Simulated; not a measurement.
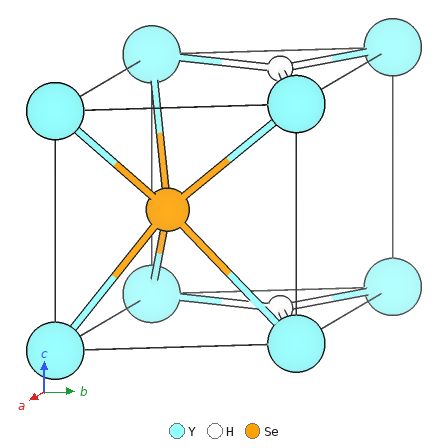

System: YHSe, space group P-6m2 (No. 187). The picture shows the cell.

The given structure:
```xyz
3
Lattice="3.8389 0.0000 0.0000 -1.9195 3.3246 0.0000 0.0000 0.0000 3.9188" Properties=species:S:1:pos:R:3 pbc="T T T"
Y     0.0000    0.0000    0.0000
H     0.0000    2.2164    0.0000
Se    1.9195    1.1082    1.9594
```

Computed with an electronic-structure code: Born effective charges by linear response at the zone centre, in units of the proton charge, Cartesian axes of the given cell; DFT, r2SCAN, plane waves, PAW. Level: r2SCAN, no spin polarisation.

periodic directions 3; potentials PAW; wave cutoff 500 eV; k mesh 6×6×6.

Describe the result: the mean Born effective charge of each atom. The cases: Y; H; Se.

The largest in size is that of Y, 3.35 e, and the charges add up to 0.00 e. Se is the most anisotropic: its diagonal components run from −2.75 to −1.87 e.

```json
{"atom": "Y", "mean Born effective charge (e)": "3.35", "Born charge xx (e)": "3.308", "Born charge zz (e)": "3.424"}
{"atom": "H", "mean Born effective charge (e)": "-1.18", "Born charge xx (e)": "-1.437", "Born charge zz (e)": "-0.671"}
{"atom": "Se", "mean Born effective charge (e)": "-2.17", "Born charge xx (e)": "-1.871", "Born charge zz (e)": "-2.754"}
```

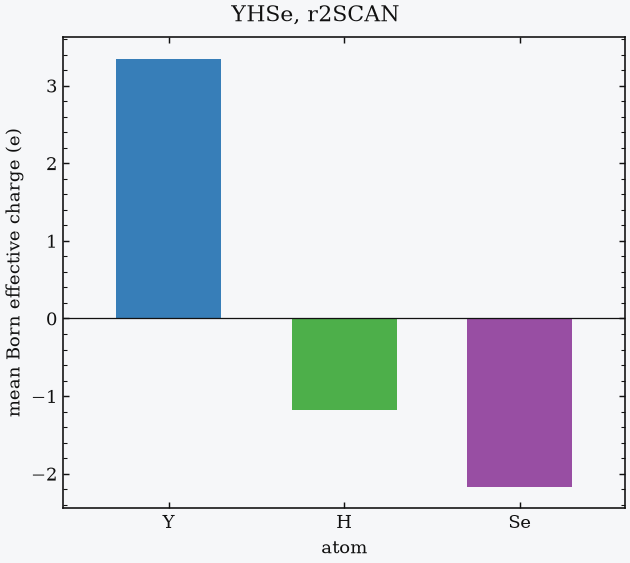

Run time: the run behind this (3 atoms in its input) needed 3.1 min of wall time on 2 threads of Arm Neoverse N1, with a peak memory of 1 GiB. The command was `dft run input.yaml --threads 2 --pin off --max-ram 2211MiB --backend cpu --events-out ev --progress --plain --runs-dir out`. The host was shared, so the time is rough. The program was a development build.
